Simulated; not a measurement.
# MgO: two normal modes frozen in

A grid of calculations on MgO (Fm-3m, No. 225; 2 atoms in the cell), to see where the energy is lowest and how it rises around there.

The COD cell was measured well above room temperature, so it is larger than a cold one.

Computed with an electronic-structure code (DFT PBE, scalar-relativistic, plane waves, PAW, unless a step's input says otherwise).

2 further runs of the same task are left out: 2 set aside as unsound or not needed.

**Experimental background.**

“Positive-electrode properties and crystal structures of Mg-rich transition metal oxides for magnesium rechargeable batteries”, 2022, pmc:9613765 reports, for a powder of MgO: lattice constant a 4.2127 ± 0.0001 Å.

How close the calculation comes is told below.

### Step 1. The system as given

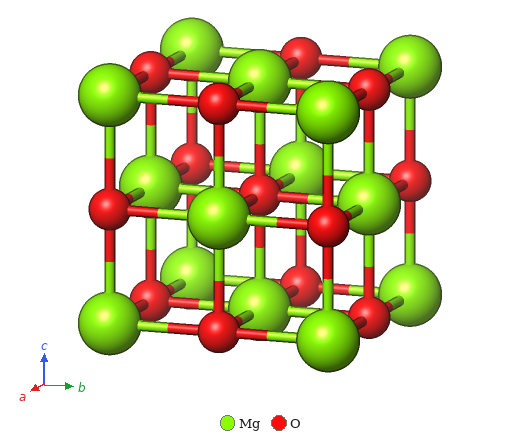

The starting structure, seen slightly off an axis (magnesium green, oxygen red). Atoms on the faces are drawn again on the opposite ones. The cell drawn here is the conventional one.

Coordinates:

```cif
data_structure
_symmetry_space_group_name_H-M 'Fm-3m'
_symmetry_Int_Tables_number 225
_cell_length_a 4.2703
_cell_length_b 4.2703
_cell_length_c 4.2703
_cell_angle_alpha 90.000
_cell_angle_beta 90.000
_cell_angle_gamma 90.000
_cell_volume 77.87
loop_
_atom_site_label
_atom_site_type_symbol
_atom_site_symmetry_multiplicity
_atom_site_Wyckoff_symbol
_atom_site_fract_x
_atom_site_fract_y
_atom_site_fract_z
_atom_site_occupancy
Mg1 Mg 4 a 0.00000 0.00000 0.00000 1
O1 O 4 b 0.50000 0.00000 0.00000 1
```

Source of the structure: the Crystallography Open Database.

### Step 2. A first look at the start

The input, input.yaml:

```yaml
crystal:
  lattice:
    - [0.0, 2.13515, 2.13515]
    - [2.13515, 0.0, 2.13515]
    - [2.13515, 2.13515, 0.0]
  atoms:
    - { symbol: Mg, position: [0.0, 0.0, 0.0] }
    - { symbol: O, position: [0.5, 0.5, 0.5] }
basis:
  ecutwfc: 520.0
kpoints:
  mp_grid: { grid: [8, 8, 8] }
hamiltonian:
  xc: pbe
  pseudopotentials: { kind: paw, paw: { folder: soft_1 } }
scf:
  occupations: { method: gaussian, width: 0.1 }
output:
  forces: true
  stress: true
  eigenvalues: true
```

The run is started by

```sh
dft run input.yaml --threads 1 --pin off --max-ram 2048MiB --backend cpu --events-out ev --progress --plain --runs-dir out
```

Output (excerpt; [...] marks lines left out):

```text
Warning: RAYON_NUM_THREADS=1 ignored (pool sized by the plan → 1); use --threads N
[...]
Pseudopotentials: kind: paw
Pseudopotential: Mg, paw, valence charge 10, recommended cutoff 420 eV (normal), <dir>
Pseudopotential: O, paw, valence charge 6, recommended cutoff 420 eV (normal), <dir>
Functional definition: PBE
[...]
Crystal: 2 atoms, lattice volume = 19.468 Å³
Basis set: ecut = 520 eV, 531 PW (Γ), exchange–correlation on 48×48×48 points (8 copies of the dense FFT grid, shifted against one another)
Bands: 12, of which v1, the nominal top of the filled ones, is band 8 counted from 1 (7 counted from 0)
Symmetry: 48 space group operations
Space group: Fm-3m (ITA 225), of the structure as read, at distance tolerance 2.7e-5 Å
k-points: 29 of 512
[...]
SCF converged after 6 iterations
Free energy (F): -2494.141768 eV
[...]
E sigma→0 (E₀):  -2494.141768 eV
Fermi energy:    9.737715 eV
[...]
--- Forces (eV/Å), atoms counted from 1 ---
  atom   1  Mg    -0.00000000    -0.00000000    -0.00000000
  atom   2  O      0.00000000    -0.00000000     0.00000000
[...]
--- Stress (GPa, compression-positive) ---
       -1.610608       0.000000      -0.000000
       -0.000000      -1.610608      -0.000000
       -0.000000      -0.000000      -1.610608
  P = ⅓ Tr σ = -1.6106 GPa (-16.106 kbar)
--- Band table (eV; the first three rows and the last of 29) ---
  k-point 0: bands = ["-64.8785", "-31.6051", "-31.6051", "-31.6051", "-9.4857", "7.5582", "7.5582", "7.5582", "11.9147", "23.1386", "23.1386", "23.1386"]
[...]
```

It took 0.36 s on 1 thread of AMD EPYC 9R45 (Zen 5), shared host; peak memory 0.32 GiB.

Read-out: pressure -1.6 GPa, largest force 0.00 eV/Å, gap on this mesh 4.36 eV. The gap decides the next run's mesh: 10×10×10 points and a smearing of 0.02 eV.

### Step 3. The relaxation

Changes to input.yaml since step 2:

```diff
@@ -11,3 +11,3 @@
 kpoints:
-  mp_grid: { grid: [8, 8, 8] }
+  mp_grid: { grid: [10, 10, 10] }
 hamiltonian:
@@ -16,3 +16,3 @@
 scf:
-  occupations: { method: gaussian, width: 0.1 }
+  occupations: { method: gaussian, width: 0.02 }
 output:
@@ -21 +21,6 @@
   eigenvalues: true
+relax:
+  adjacent_minimum: "off"
+  f_tol: 0.005
+  max_steps: 80
+  cell: { stress_tol: 0.05 }
```

The run is started by

```sh
dft run input.yaml --threads 1 --pin off --max-ram 2048MiB --backend cpu --events-out ev --progress --plain --runs-dir out
```

Output:

```text
Warning: RAYON_NUM_THREADS=1 ignored (pool sized by the plan → 1); use --threads N
Engine: dft, x86_64-unknown-linux-gnu
Pseudopotentials: kind: paw
Pseudopotential: Mg, paw, valence charge 10, recommended cutoff 420 eV (normal), <dir>
Pseudopotential: O, paw, valence charge 6, recommended cutoff 420 eV (normal), <dir>
Functional definition: PBE
  parameter kappa = 0.804
  parameter beta = 0.06672455060314922
  exchange = pbe_x(kappa = kappa, mu = beta*pi^2/3)
  correlation = pbe_c(beta = beta)
Crystal: 2 atoms, lattice volume = 19.468 Å³
Basis set: ecut = 520 eV, 531 PW (Γ), exchange–correlation on 48×48×48 points (8 copies of the dense FFT grid, shifted against one another)
Bands: 12, of which v1, the nominal top of the filled ones, is band 8 counted from 1 (7 counted from 0)
Symmetry: 48 space group operations
Space group: Fm-3m (ITA 225), of the structure as read, at distance tolerance 2.7e-5 Å
k-points: 47 of 1000
Non-local potential: Mg, projectors of the file, l = 0: 3, l = 1: 2, l = 2: 1
Non-local potential: O, projectors of the file, l = 0: 2, l = 1: 2, l = 2: 1
PAW form: soft (Blöchl's): semilocal exchange-correlation on the pseudo side does not see the compensation charge
PAW one-centre angular grid: Mg, 110 points (default); XC on 64 Gauss nodes
PAW one-centre angular grid: O, 110 points (default); XC on 64 Gauss nodes
Initial density: superposition of atomic densities (chi_scale 0.1, normalization cell, long waves kept (reshape's long-wave potential 0.00 eV rms))
Initial wavefunctions: pseudopotential atomic-orbital guess
Functional: x = pbe(κ = 0.804, μ = 0.2195149727645171), c = pbe(β = 0.06672455060314922)
SCF iter   1: F=—  HF=-2494.106273 eV  |F-HF|=—  |Δ(HF+E_count)|=         —  Δρ=7.03e-2  dr2=5.04e-1  ethr=3.10e-3  ⟨swp⟩=6.0  Hψ=3502  notcnv=0
preconditioner: auto → none  [insulator: Δε(μ)=3.972 eV  Ē_g=17.838 eV  σ=0.020 eV  W_gap=1.00  n_scr=8 (ndim 8)  ℏωp=23.8 eV  f_vac=0.000  D(μ)=0.00/eV (n_scr^D=0)  ε∞_Penn≈2.8]
SCF iter   2: F=—  HF=-2494.090381 eV  |F-HF|=—  |Δ(HF+E_count)|=   1.59e-2  Δρ=2.76e-2  dr2=9.07e-2  ethr=3.10e-3  ⟨swp⟩=2.9  Hψ=1293  notcnv=0
SCF iter   3: F=—  HF=-2494.138645 eV  |F-HF|=—  |Δ(HF+E_count)|=   4.83e-2  Δρ=5.38e-3  dr2=4.45e-3  ethr=5.67e-4  ⟨swp⟩=2.9  Hψ=1065  notcnv=0
SCF iter   4: F=—  HF=-2494.141801 eV  |F-HF|=—  |Δ(HF+E_count)|=   3.16e-3  Δρ=4.57e-4  dr2=3.55e-5  ethr=2.78e-5  ⟨swp⟩=2.0  Hψ=940  notcnv=0
SCF iter   5: F=—  HF=-2494.141792 eV  |F-HF|=—  |Δ(HF+E_count)|=   8.46e-6  Δρ=3.98e-5  dr2=1.57e-7  ethr=2.22e-7  ⟨swp⟩=2.8  Hψ=971  notcnv=0
SCF iter   6: F=-2494.141792 eV  HF=-2494.141792 eV  |F-HF|=2.97e-9  |Δ(HF+E_count)|=   2.17e-9  Δρ=7.45e-6  dr2=6.57e-9  ethr=6.25e-10  ⟨swp⟩=5.6  Hψ=2535  notcnv=0
SCF 1 converged in 6 iterations: F = -2494.141792 eV  dr2 = 6.57e-9
relax step   1: F+E_penalty+E_count = -2494.14179249 eV  Δ(F+E_penalty+E_count) = +0.000e0 eV  max|allowed force component| = 2.373e-29 eV/Å  Δτ_max = 0.0000 Å  P = -1.611 GPa  Ω = 19.468 Å³  (6 SCF iters, dr2 threshold 1.00e-7 eV, accepted)
Crystal: 2 atoms, lattice volume = 19.373 Å³
Initial density: handed on by an earlier stage of this run
Initial wavefunctions: those handed on with the density
iter 1 solved again at ethr=2.34e-7 eV; its pass at ethr=3.10e-3 eV (dr2=3.74e-5 eV) is discarded
SCF iter   1: F=—  HF=-2494.142560 eV  |F-HF|=—  |Δ(HF+E_count)|=         —  Δρ=4.87e-4  dr2=3.48e-5  ethr=2.34e-7  ⟨swp⟩=2.4  Hψ=4008  notcnv=0
preconditioner: auto → none  [insulator: Δε(μ)=4.403 eV  Ē_g=18.126 eV  σ=0.020 eV  W_gap=1.00  n_scr=8 (ndim 8)  ℏωp=23.9 eV  f_vac=0.000  D(μ)=0.00/eV (n_scr^D=0)  ε∞_Penn≈2.7]
SCF iter   2: F=—  HF=-2494.142548 eV  |F-HF|=—  |Δ(HF+E_count)|=   1.20e-5  Δρ=1.74e-4  dr2=4.78e-6  ethr=2.17e-7  ⟨swp⟩=2.5  Hψ=738  notcnv=0
iter 3 did not close the SCF: its close was put off for the readings that it lacked (scf_convergence_deferred on its scf_iter line)
SCF iter   3: F=-2494.142548 eV  HF=-2494.142548 eV  |F-HF|=2.13e-8  |Δ(HF+E_count)|=   2.74e-7  Δρ=3.18e-5  dr2=1.51e-7  ethr=2.99e-8  ⟨swp⟩=2.0  Hψ=725  notcnv=0
iter 4 did not close the SCF: its close was put off for the readings that it lacked (scf_convergence_deferred on its scf_iter line)
SCF iter   4: F=-2494.142548 eV  HF=-2494.142548 eV  |F-HF|=2.13e-10  |Δ(HF+E_count)|=   5.16e-8  Δρ=2.80e-6  dr2=1.16e-9  ethr=9.45e-10  ⟨swp⟩=2.0  Hψ=731  notcnv=0
iter 5 did not close the SCF: its close was put off for the readings that it lacked (scf_convergence_deferred on its scf_iter line)
SCF iter   5: F=-2494.142548 eV  HF=-2494.142548 eV  |F-HF|=3.64e-11  |Δ(HF+E_count)|=  4.18e-11  Δρ=5.58e-7  dr2=3.12e-11  ethr=7.24e-12  ⟨swp⟩=2.4  Hψ=800  notcnv=0
SCF iter   6: F=-2494.142548 eV  HF=-2494.142548 eV  |F-HF|=0.00e0  |Δ(HF+E_count)|=  1.46e-11  Δρ=6.06e-8  dr2=2.45e-13  ethr=1.00e-12  ⟨swp⟩=1.0  Hψ=1622  notcnv=0
SCF 2 converged in 6 iterations: F = -2494.142548 eV  dr2 = 2.45e-13
relax step   2: F+E_penalty+E_count = -2494.14254773 eV  Δ(F+E_penalty+E_count) = -7.552e-4 eV  max|allowed force component| = 9.664e-30 eV/Å  Δτ_max = 0.0000 Å  P = -0.909 GPa  Ω = 19.373 Å³  energy of the carried Pulay correction = +8.983e-6 eV  (6 SCF iters, dr2 threshold 2.00e-7 eV, accepted)
Crystal: 2 atoms, lattice volume = 19.252 Å³
iter 1 solved again at ethr=4.03e-7 eV; its pass at ethr=3.10e-3 eV (dr2=6.45e-5 eV) is discarded
SCF iter   1: F=—  HF=-2494.142918 eV  |F-HF|=—  |Δ(HF+E_count)|=         —  Δρ=6.43e-4  dr2=6.03e-5  ethr=4.03e-7  ⟨swp⟩=2.5  Hψ=4061  notcnv=0
preconditioner: auto → none  [insulator: Δε(μ)=4.462 eV  Ē_g=18.197 eV  σ=0.020 eV  W_gap=1.00  n_scr=8 (ndim 8)  ℏωp=23.9 eV  f_vac=0.000  D(μ)=0.00/eV (n_scr^D=0)  ε∞_Penn≈2.7]
SCF iter   2: F=—  HF=-2494.142900 eV  |F-HF|=—  |Δ(HF+E_count)|=   1.85e-5  Δρ=2.26e-4  dr2=8.13e-6  ethr=3.77e-7  ⟨swp⟩=2.5  Hψ=730  notcnv=0
SCF iter   3: F=—  HF=-2494.142899 eV  |F-HF|=—  |Δ(HF+E_count)|=   5.65e-7  Δρ=4.15e-5  dr2=2.56e-7  ethr=5.08e-8  ⟨swp⟩=2.0  Hψ=720  notcnv=0
iter 4 did not close the SCF: its close was put off for the readings that it lacked (scf_convergence_deferred on its scf_iter line)
SCF iter   4: F=-2494.142899 eV  HF=-2494.142899 eV  |F-HF|=4.24e-10  |Δ(HF+E_count)|=   8.33e-8  Δρ=3.57e-6  dr2=1.98e-9  ethr=1.60e-9  ⟨swp⟩=2.0  Hψ=727  notcnv=0
iter 5 did not close the SCF: its close was put off for the readings that it lacked (scf_convergence_deferred on its scf_iter line)
SCF iter   5: F=-2494.142899 eV  HF=-2494.142899 eV  |F-HF|=8.09e-11  |Δ(HF+E_count)|=  8.09e-11  Δρ=8.75e-7  dr2=7.31e-11  ethr=1.24e-11  ⟨swp⟩=2.6  Hψ=857  notcnv=0
SCF iter   6: F=-2494.142899 eV  HF=-2494.142899 eV  |F-HF|=4.55e-13  |Δ(HF+E_count)|=  3.64e-11  Δρ=8.11e-8  dr2=4.39e-13  ethr=1.00e-12  ⟨swp⟩=1.0  Hψ=1690  notcnv=0
SCF 3 converged in 6 iterations: F = -2494.142899 eV  dr2 = 4.39e-13
relax step   3: F+E_penalty+E_count = -2494.14289910 eV  Δ(F+E_penalty+E_count) = -3.514e-4 eV  max|allowed force component| = 2.892e-29 eV/Å  Δτ_max = 0.0000 Å  P = +0.016 GPa  Ω = 19.252 Å³  energy of the carried Pulay correction = +2.055e-5 eV  (6 SCF iters, dr2 threshold 2.00e-7 eV, accepted)
Initial wavefunctions: pseudopotential atomic-orbital guess (no wavefunctions were taken with the density)
iter 1 solved again at ethr=1.35e-7 eV; its pass at ethr=3.10e-3 eV (dr2=2.16e-5 eV) is discarded
SCF iter   1: F=—  HF=-2494.142878 eV  |F-HF|=—  |Δ(HF+E_count)|=         —  Δρ=1.36e-5  dr2=3.44e-9  ethr=1.35e-7  ⟨swp⟩=3.1  Hψ=5051  notcnv=0
eigensolver tolerance schedule: the retry pair's looser diagonalisation over-reported the residual by 6268.75 of it (diagonalisation noise at 0.37 of the residual, at the tolerance the schedule requests for it); recorded, not acted on — ethr = c·dr2/N_el stays at c = 1.0e-1
preconditioner: auto → none  [insulator: Δε(μ)=4.460 eV  Ē_g=18.195 eV  σ=0.020 eV  W_gap=1.00  n_scr=8 (ndim 8)  ℏωp=23.9 eV  f_vac=0.000  D(μ)=0.00/eV (n_scr^D=0)  ε∞_Penn≈2.7]
SCF iter   2: F=—  HF=-2494.142874 eV  |F-HF|=—  |Δ(HF+E_count)|=   4.20e-6  Δρ=6.57e-6  dr2=8.22e-10  ethr=2.15e-11  ⟨swp⟩=3.2  Hψ=1100  notcnv=0
SCF iter   3: F=—  HF=-2494.142874 eV  |F-HF|=—  |Δ(HF+E_count)|=   3.10e-9  Δρ=1.19e-6  dr2=5.85e-11  ethr=5.13e-12  ⟨swp⟩=2.0  Hψ=940  notcnv=0
iter 4 did not close the SCF: its close was put off for the readings that it lacked (scf_convergence_deferred on its scf_iter line)
SCF iter   4: F=-2494.142874 eV  HF=-2494.142874 eV  |F-HF|=2.73e-12  |Δ(HF+E_count)|=  2.18e-11  Δρ=3.72e-7  dr2=6.45e-12  ethr=1.00e-12  ⟨swp⟩=2.3  Hψ=878  notcnv=0
iter 5 did not close the SCF: its close was put off for the readings that it lacked (scf_convergence_deferred on its scf_iter line)
SCF iter   5: F=-2494.142874 eV  HF=-2494.142874 eV  |F-HF|=4.55e-13  |Δ(HF+E_count)|=  9.09e-13  Δρ=1.84e-8  dr2=3.60e-14  ethr=1.00e-12  ⟨swp⟩=1.0  Hψ=564  notcnv=0
iter 6 did not close the SCF: its close was put off for the readings that it lacked (scf_convergence_deferred on its scf_iter line)
SCF iter   6: F=-2494.142874 eV  HF=-2494.142874 eV  |F-HF|=0.00e0  |Δ(HF+E_count)|=  4.55e-13  Δρ=7.78e-9  dr2=3.20e-15  ethr=1.00e-12  ⟨swp⟩=1.0  Hψ=564  notcnv=0
iter 7 did not close the SCF: its close was put off for the readings that it lacked (scf_convergence_deferred on its scf_iter line)
SCF iter   7: F=-2494.142874 eV  HF=-2494.142874 eV  |F-HF|=4.55e-13  |Δ(HF+E_count)|=  4.55e-13  Δρ=2.14e-9  dr2=1.60e-16  ethr=1.00e-12  ⟨swp⟩=1.0  Hψ=564  notcnv=0
SCF iter   8: F=-2494.142874 eV  HF=-2494.142874 eV  |F-HF|=4.55e-13  |Δ(HF+E_count)|=  9.09e-13  Δρ=6.68e-10  dr2=1.95e-17  ethr=1.00e-12  ⟨swp⟩=2.0  Hψ=1599  notcnv=0
SCF 4 converged in 8 iterations: F = -2494.142874 eV  dr2 = 1.95e-17
relax step   4: F+E_penalty+E_count = -2494.14287378 eV  Δ(F+E_penalty+E_count) = +2.532e-5 eV  max|allowed force component| = 2.846e-29 eV/Å  Δτ_max = 0.0000 Å  P = +0.018 GPa  Ω = 19.252 Å³  stress off target by 1.77e-2 GPa  SCF on the basis re-selected at this cell (its energy is not comparable with the rows above)  (8 SCF iters)
basis re-selected at this cell: Δ(F+E_penalty+E_count) = +2.532e-5 eV, ΔP = +0.001 GPa vs the last step (what re-selecting the basis moved, of the pressure what is left beyond the Pulay correction that the steps carried, after the strain that the cell walked since its last selection, with what the two solves' SCF thresholds leave and, on support functions, any second-order correction that the steps lacked; it is no measure of the basis error at this ecutwfc). This SCF's stress stands 1.77e-2 GPa from its target on what of the cell is left free (relax.cell.stress_tol is 5.00e-2 GPa) and its largest allowed force component is 2.85e-29 eV/Å (relax.f_tol is 5.00e-3 eV/Å): within both
SCF converged after 8 iterations
Free energy (F): -2494.142874 eV
Harris-Foulkes:  -2494.142874 eV  (|F-HF|=4.55e-13)
Internal energy: -2494.142874 eV  (E = F + TS)
E sigma→0 (E₀):  -2494.142874 eV
Fermi energy:    9.921053 eV
--- Per-component energies (eV) ---
  E_band       = -299.902290
  E_kinetic    = 242.608740
  E_local      = -1711.921189  (includes V_loc(G=0)·N_el)
  E_nonlocal   = 246.944963
  E_hartree    = 568.594589
  E_xc         = -100.365186
  E_vxc        = -128.566492  (∫ρ·V_xc dr)
  E_paw        = -463.480672  (= ΣΔE_a)
  E_vpaw       = -86.157619  (= ΣTr[D̂ρ^β])
  E_aug_tail   = 0.000130  (compensation charges beyond the density's cutoff)
  E_ewald      = -1276.524248
  E_smearing   = -0.000000  (= −TS)
  E_closure    = -0.000000  (closes the sum)
  Σ components = -2494.142874   (vs F -2494.142874, Δ=0.00e0)
--- Forces (eV/Å), atoms counted from 1 ---
  atom   1  Mg    -0.00000000     0.00000000     0.00000000
  atom   2  O      0.00000000    -0.00000000     0.00000000
  max |Σ_I F_I| component: 5.25e-29 eV/Å
--- Stress (GPa, compression-positive) ---
        0.017655      -0.000000      -0.000000
       -0.000000       0.017655      -0.000000
       -0.000000      -0.000000       0.017655
  P = ⅓ Tr σ = 0.0177 GPa (0.177 kbar)
--- Band table (eV; the first three rows and the last of 47) ---
  k-point 0: bands = ["-64.7052", "-31.4306", "-31.4306", "-31.4306", "-9.4073", "7.6909", "7.6909", "7.6909", "12.1511", "23.3353", "23.3353", "23.3353"]
  k-point 1: bands = ["-64.7045", "-31.4380", "-31.4314", "-31.4314", "-9.3038", "7.0476", "7.6275", "7.6275", "12.7813", "22.0894", "23.5622", "23.5622"]
  k-point 2: bands = ["-64.7027", "-31.4571", "-31.4333", "-31.4333", "-9.0203", "5.7605", "7.4666", "7.4666", "13.9795", "20.5689", "24.0095", "24.0095"]
  k-point 46: bands = ["-64.6953", "-31.4819", "-31.4697", "-31.4577", "-7.9003", "4.4830", "5.2625", "6.0202", "18.5542", "19.1938", "19.6445", "23.2445"]
--- Relaxed structure (3 steps of the walk, 3 accepted, 1 SCFs on fresh bases) ---
  F+E_penalty+E_count = -2494.14287378 eV   max|allowed force component| = 2.846e-29 eV/Å   (the final SCF, on the basis selected at the relaxed cell)
  cell:  # Å, volume = 19.2516 Å³
    - [-7.260905146876215e-34, 2.127218677061829, 2.127218677061829]
    - [2.127218677061829, -1.36619662632013e-33, 2.127218677061829]
    - [2.127218677061829, 2.127218677061829, -7.356443372493008e-34]
  atoms:
    - { symbol: Mg, position: [1.033554892135642e-34, -8.080520065787448e-35, -2.818786069459506e-35] }
    - { symbol: O, position: [0.49999999999999994, 0.49999999999999994, 0.49999999999999994] }
```

Run time: 1.9 s. Hardware: 1 thread of AMD EPYC 9R45 (Zen 5), shared host; peak memory 0.35 GiB.

The steps of the relaxation:

| step | E - E(step 1) (eV/cell) | largest force component (eV/Å) | pressure (GPa) | volume (Å³) |
| --- | --- | --- | --- | --- |
| 1 | 0.0000 | 0.0000 | -1.61 | 19.47 |
| 2 | -0.0008 | 0.0000 | -0.91 | 19.37 |
| 3 | -0.0011 | 0.0000 | 0.02 | 19.25 |
| 4 | -0.0011 | 0.0000 | 0.02 | 19.25 |

Step 1 is the start. Step 4 repeats the geometry before it on a plane-wave basis chosen anew for that cell, so its energy need not be comparable with the rows above.

Lengths and angles in the start's conventional setting:

|  | before | after | change |
| --- | --- | --- | --- |
| a (Å) | 4.270 | 4.254 | -0.4 % |
| b (Å) | 4.270 | 4.254 | -0.4 % |
| c (Å) | 4.270 | 4.254 | -0.4 % |
| volume (Å³/atom) | 9.73 | 9.63 | -1.1 % |
| shortest distance (Å) | 2.135 | 2.127 | -0.4 % |
| space group (0.01 Å) | Fm-3m | Fm-3m | same |

The run keeps the 48 symmetry operations of the start, so it could not have lowered the symmetry.

[end of part 1 of 3]
